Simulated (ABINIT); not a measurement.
## Optical-spectrum calculation of Si (part 1 of 2)

The run: optical-spectrum calculation of Si (I4₁/amd, 2 atoms in the cell). Method and program: Kohn-Sham DFT of a periodic cell, LDA, PseudoDojo NC SR LDA v0.4.1 standard, no spin polarisation (ABINIT 10.8.3).

The structure derives from a Materials Project entry.

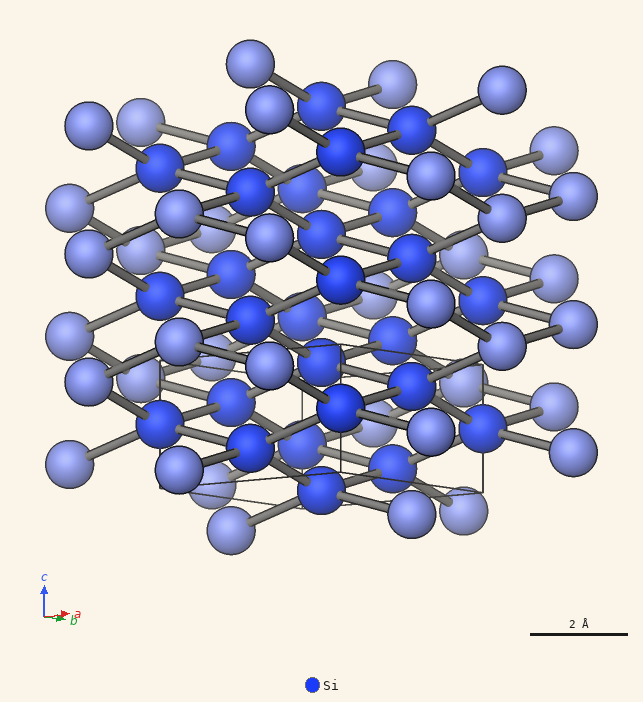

Fig. 1: The structure (ball-and-stick view of the cell 2 times as large as that of the calculation, set on its symmetry axes, repeated 1 × 1 × 3, seen at an oblique angle; neighbours outside the cell are drawn fainter). An atom can appear more than once, as a periodic image.

**Input**
```
# Datasets
ndtset 3

# Pseudopotentials
pp_dirpath "./"
pseudos "Si.upf"

# Structure
acell 3*1.0 Angstrom
rprim
    -2.3713723045     2.3713723045     1.3292653899
     2.3713723045    -2.3713723045     1.3292653899
     2.3713723045     2.3713723045    -1.3292653899
ntypat 1
znucl 14
natom 2
typat 1 1
xred
            1/2            1/2            0.0
            1/4            3/4            1/2

# Plane-wave basis
ecut 14.0

# k points
ngkpt 12 12 12
nshiftk 1
shiftk 0.0 0.0 0.0
istwfk *1

# Exchange and correlation
ixc 7

# Bands and occupations
occopt 3
tsmear 0.05 eV

# SCF cycle
nstep 80

# Output
iomode 3
prteig 0
prtebands 0

# Dataset 1: ground state
nband1 8
tolvrs1 1.0e-12
prtden1 1
prtwf1 0
kptopt1 1

# Dataset 2: empty bands at fixed density
iscf2 -3
getden2 1
nband2 16
nbdbuf2 4
tolwfr2 1.0e-12
nstep2 120
prtden2 0
kptopt2 1

# Dataset 3: wave functions and velocity matrix elements in the full zone
optdriver3 8
wfk_task3 "wfk_optics_fullbz"
getwfk3 2
nband3 12
kptopt3 1
prtevk3 1
inclvkb3 2
```

**File optic.abi**
```
&FILES
 ddkfile_1 = 'runo_DS3_1_EVK.nc',
 ddkfile_2 = 'runo_DS3_2_EVK.nc',
 ddkfile_3 = 'runo_DS3_3_EVK.nc',
 wfkfile = 'runo_DS3_WFK.nc'
/
&PARAMETERS
 broadening = 0.001837,
 domega = 0.002,
 maxomega = 0.8,
 scissor = 0.000000,
 tolerance = 0.002
/
&COMPUTATIONS
 num_lin_comp = 2,
 lin_comp = 11,33,
 num_nonlin_comp = 0
/
```

Machine: 1 thread of Arm Neoverse V1, 24 GiB of memory available, shared host.

Launch command:
```bash
abinit run.abi > log 2>&1
optic optic.abi > optic.log 2>&1
```

**The program's output**
```
.Version 10.8.3 of ABINIT
 DATASET    1 : space group I4_1/a m d (#141); Bravais tI (body-center tetrag.)
================================================================================
 Values of the parameters that define the memory need for DATASET  1.
     intxc =       0    ionmov =       0      iscf =       7    lmnmax =       6
     lnmax =       6     mgfft =      24  mpssoang =       3    mqgrid =    3001
     natom =       2  nloc_mem =       1    nspden =       1   nspinor =       1
    nsppol =       1      nsym =      16    n1xccc =    2501    ntypat =       1
    occopt =       3   xclevel =       1
       mpw =         520          nfft =       13824          nkpt =         163
================================================================================
================================================================================

 DATASET    2 : space group I4_1/a m d (#141); Bravais tI (body-center tetrag.)
================================================================================
 Values of the parameters that define the memory need for DATASET  2.
     intxc =       0    ionmov =       0      iscf =      -3    lmnmax =       6
     lnmax =       6     mgfft =      24  mpssoang =       3    mqgrid =    3001
     natom =       2  nloc_mem =       1    nspden =       1   nspinor =       1
    nsppol =       1      nsym =      16    n1xccc =    2501    ntypat =       1
    occopt =       3   xclevel =       1
       mpw =         520          nfft =       13824          nkpt =         163
================================================================================
================================================================================

 DATASET    3 : space group I4_1/a m d (#141); Bravais tI (body-center tetrag.)
================================================================================
 Values of the parameters that define the memory need for DATASET  3.
     intxc =       0    ionmov =       0      iscf =       7    lmnmax =       6
     lnmax =       6     mgfft =      24  mpssoang =       3    mqgrid =    3001
     natom =       2  nloc_mem =       1    nspden =       1   nspinor =       1
    nsppol =       1      nsym =      16    n1xccc =    2501    ntypat =       1
    occopt =       3   xclevel =       1
       mpw =         520          nfft =       13824          nkpt =         163
================================================================================
================================================================================

--------------------------------------------------------------------------------
------------- Echo of variables that govern the present computation ------------
--------------------------------------------------------------------------------
 -outvars: echo values of preprocessed input variables --------
            acell      1.8897261259E+00  1.8897261259E+00  1.8897261259E+00 Bohr
              amu      2.80855000E+01
             ecut      1.40000000E+01 Hartree
           getden1          0
           getden2          1
           getden3          0
           getwfk1          0
           getwfk2          0
           getwfk3          2
             iscf1          7
             iscf2         -3
             iscf3          7
                       outvar_i_n : Printing only first  50 k-points.
              ixc           7
           jdtset        1    2    3
                       outvar_i_n : Printing only first  50 k-points.
         kptrlatt       12    0    0      0   12    0      0    0   12
          kptrlen      6.02867409E+01
            natom           2
            nband1          8
            nband2         16
            nband3         12
           nbdbuf1          0
           nbdbuf2          4
           nbdbuf3          0
           ndtset           3
            ngfft          24      24      24
             nkpt         163
            nstep1         80
            nstep2        120
            nstep3         80
             nsym          16
           ntypat           1
                       prtocc : prtvol=0, do not print more k-points.
                       prtocc : prtvol=0, do not print more k-points.
                       prtocc : prtvol=0, do not print more k-points.
           occopt           3
        optdriver1          0
        optdriver2          0
        optdriver3          8
           prtden1          1
           prtden2          0
           prtden3          1
        prtebands           0
           prteig           0
           prtevk1          0
           prtevk2          0
           prtevk3          1
            prtwf1          0
            prtwf2          1
            prtwf3          1
            rprim     -2.3713723045E+00  2.3713723045E+00  1.3292653899E+00
                       2.3713723045E+00 -2.3713723045E+00  1.3292653899E+00
                       2.3713723045E+00  2.3713723045E+00 -1.3292653899E+00
          spgroup         141
           tolvrs1     1.00000000E-12
           tolvrs2     0.00000000E+00
           tolvrs3     0.00000000E+00
           tolwfr1     0.00000000E+00
           tolwfr2     1.00000000E-12
           tolwfr3     0.00000000E+00
           tsmear      1.83746611E-03 Hartree
            typat      1  1
         wfk_task1          0
         wfk_task2          0
         wfk_task3          7
                       outvars : Printing only first  50 k-points.
           xangst      4.7677175149E-17 -8.8694727313E-18  1.3292653899E+00
                       2.3713723045E+00  1.0336428268E-16  6.6463269495E-01
            xcart      9.0096803489E-17 -1.6760874343E-17  2.5119475356E+00
                       4.4812441981E+00  1.9533018547E-16  1.2559737678E+00
             xred      5.0000000000E-01  5.0000000000E-01  8.1825410426E-18
                       2.5000000000E-01  7.5000000000E-01  5.0000000000E-01
            znucl       14.00000

================================================================================

 chkinp: Checking input parameters for consistency, jdtset=   1.

 chkinp: Checking input parameters for consistency, jdtset=   2.

 chkinp: Checking input parameters for consistency, jdtset=   3.

================================================================================
== DATASET  1 ==================================================================

--- !DatasetInfo
iteration_state: {dtset: 1, }
dimensions: {natom: 2, nkpt: 163, mband: 8, nsppol: 1, nspinor: 1, nspden: 1, mpw: 520, }
cutoff_energies: {ecut:  14.0, pawecutdg:  -1.0, }
electrons: {nelect:   8.00000000E+00, charge:   0.00000000E+00, occopt:   3.00000000E+00, tsmear:   1.83746611E-03, }
meta: {optdriver: 0, ionmov: 0, optcell: 0, iscf: 7, paral_kgb: 0, }
...

 Exchange-correlation functional for the present dataset will be:
  LDA: Perdew-Wang 92 LSD fit to Ceperley-Alder data - ixc=7
  J.P.Perdew and Y.Wang, PRB 45, 13244 (1992)

 Real(R)+Recip(G) space primitive vectors, cartesian coordinates (Bohr,Bohr^-1):
 R(1)= -4.4812442  4.4812442  2.5119475  G(1)=  0.0000000  0.1115762  0.1990487
 R(2)=  4.4812442 -4.4812442  2.5119475  G(2)=  0.1115762  0.0000000  0.1990487
 R(3)=  4.4812442  4.4812442 -2.5119475  G(3)=  0.1115762  0.1115762  0.0000000
 Unit cell volume ucvol=  2.0177520E+02 bohr^3
 Angles (23,13,12)=  9.78034512E+01  9.78034512E+01  1.36756567E+02 degrees

 getcut: wavevector=  0.0000  0.0000  0.0000  ngfft=  24  24  24
         ecut(hartree)=     14.000   => boxcut(ratio)=   2.09330

--- Pseudopotential description ------------------------------------------------
- pspini: atom type   1  psp file is ./Si.upf
  14.00000   4.00000  180309                  znucl, zion, pspdat
12 -1012 2 -1 1510                            pspcod,pspxc,lmax,lloc,mmax
     nproj     2     2     2

   1.06720633E+02                                ecore*ucvol(ha*bohr**3)
--------------------------------------------------------------------------------

================================================================================

--- !BeginCycle
iteration_state: {dtset: 1, }
solver: {iscf: 7, nstep: 80, nline: 4, wfoptalg: 0, }
tolerances: {tolvrs: 1.00E-12, }
...

     iter   Etot(hartree)      deltaE(h)  residm     vres2
 ETOT  1  -8.5067665013757    -8.507E+00 2.502E-02 4.066E-01
 ETOT  2  -8.5094826708709    -2.716E-03 3.225E-03 7.072E-03
 ETOT  3  -8.5094844642163    -1.793E-06 1.095E-03 6.436E-05
 ETOT  4  -8.5094844868422    -2.263E-08 7.813E-04 3.562E-07
 ETOT  5  -8.5094844869403    -9.812E-11 2.771E-04 1.168E-09
 ETOT  6  -8.5094844869407    -3.446E-13 2.697E-04 2.929E-12
 ETOT  7  -8.5094844869406     8.171E-14 1.004E-04 5.122E-15

 At SCF step    7       vres2   =  5.12E-15 < tolvrs=  1.00E-12 =>converged.

 Cartesian components of stress tensor (hartree/bohr^3)
  sigma(1 1)= -5.98922581E-06  sigma(3 2)=  0.00000000E+00
  sigma(2 2)= -5.98922581E-06  sigma(3 1)=  0.00000000E+00
  sigma(3 3)=  1.22590267E-04  sigma(2 1)=  0.00000000E+00
```
